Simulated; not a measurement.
# Band structure of Bi₂Se₃

Bi₂Se₃ in the trigonal space group R3̄m, a = 4.191 Å and c = 29.929 Å. The plot shows bands computed with PBE (a plane-wave cutoff of 420 eV and 6 × 6 × 6 k-points). Dots are the computed points. Zero is the top of the valence band.

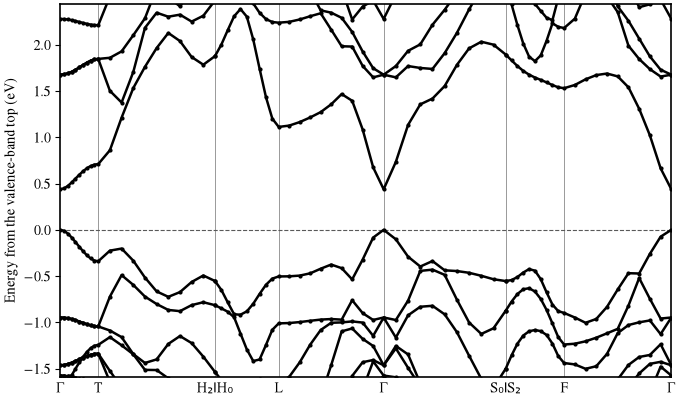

Both band edges lie at Γ on this path. The smallest gap on the path, 0.44 eV, is a vertical one to within 0.01 eV. The run leaves out spin–orbit coupling, which for Bi splits and shifts bands noticeably.

The run (SCF and bands, PBE, Bi2Se3, 5 atoms, k-mesh 6×6×6, cutoff 420 eV) took 7.4 s on 1 × NVIDIA H100 80GB HBM3 (shared by up to 6 runs) with 3 threads of AMD EPYC 7R13 (Zen 3), shared host.
